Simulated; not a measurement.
Run report: C2H2FSi (charge +1), single-point calculation

The run: single-point calculation of C2H2FSi, charge +1. Method and program: RKS r2SCAN-D4/def2-TZVPP.

The geometry comes from this level: PBE0-D4/def2-TZVP.

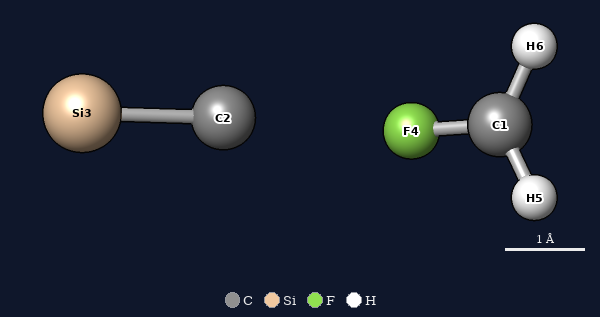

Fig. 1: The structure (ball-and-stick view, seen at a tilt; atoms are numbered from 1 in the order of the input). Bond lengths as drawn: C–F 1.24 Å, C–H 1.09 Å and C–Si 1.83 Å.

## Input file
```yaml
crystal:
  periodic: [false, false, false]
  atoms:
    - {symbol: C, position_ang: [-0.372375, 1.466326, 0.231634]}
    - {symbol: C, position_ang: [0.504694, -1.942367, -0.300182]}
    - {symbol: Si, position_ang: [1.019149, -3.685672, -0.535068]}
    - {symbol: F, position_ang: [-0.732532, 0.398721, -0.296065]}
    - {symbol: H, position_ang: [0.254475, 2.127949, -0.365415]}
    - {symbol: H, position_ang: [-0.673410, 1.635044, 1.265105]}
basis:
  gaussian: {orbitals: def2-TZVPP}
total_charge: 1
hamiltonian: {xc: r2scan, dispersion: d4}
```

Run on 2 threads of Arm Neoverse V2, 23 GiB of memory available, shared host.

Command:
```bash
dft run in.yaml --threads 2 --pin off --events-out ev --progress --plain --max-ram 4352MiB
```

## The program's output
```
Functional definition: r2SCAN
  name "r2SCAN"
  cite "Furness, Kaplan, Ning, Perdew & Sun, J. Phys. Chem. Lett. 11, 8208 (2020) doi:10.1021/acs.jpclett.0c02405"
  cite "Furness, Kaplan, Ning, Perdew & Sun, J. Phys. Chem. Lett. 11, 9248 (2020) doi:10.1021/acs.jpclett.0c03077"
  parent r2scan
  parameter k0 = 0.174
  parameter k1 = 0.065
  parameter a1 = 4.9479
  exchange = r2scan_x(k0 = k0, k1 = k1, a1 = a1)
  correlation = r2scan_c
922 factors; their error is unknown
mean field evaluation 1: about -12636.1345 eV, gradient 1.1e2 eV
mean field evaluation 2: about -11386.5243 eV, gradient 4.1e2 eV
mean field evaluation 4: about -12587.4150 eV, gradient 1.5e2 eV
mean field evaluation 8: about -12681.4812 eV, gradient 8.6e0 eV
mean field evaluation 16: about -12681.9257 eV, gradient 9.7e-3 eV
mean field evaluation 32: about -12665.7702 eV, gradient 5.0e1 eV
mean field evaluation 64: about -12679.9400 eV, gradient 1.8e1 eV
mean field evaluation 96: about -12681.9150 eV, gradient 1.1e-1 eV
mean field evaluation 128: about -12681.6732 eV, gradient 1.7e0 eV
mean field -12681.92571258 eV, -466.0521738195 hartree, gradient 1.8e-6 eV, S^2 0.000000; 8 other end points of the search recorded, 0 dependent functions left out
reference -12681.92572429 eV, -466.0521742495 hartree; 18, 18 occupied and 145, 145 virtual orbitals, 922 factors
Total energy: -12681.94351553 eV, -466.0528280655 hartree
```

## Results in brief

| quantity | value |
| --- | --- |
| outcome | converged |
| total energy | −12681.9435 eV |
| mean-field energy | −12681.9257 eV |
| dispersion energy | −0.0178 eV |
| SCF solution under orbital rotations | stable |
| wall time | 36 s (CPU time 71 s) |
| peak memory | 0.28 GiB |
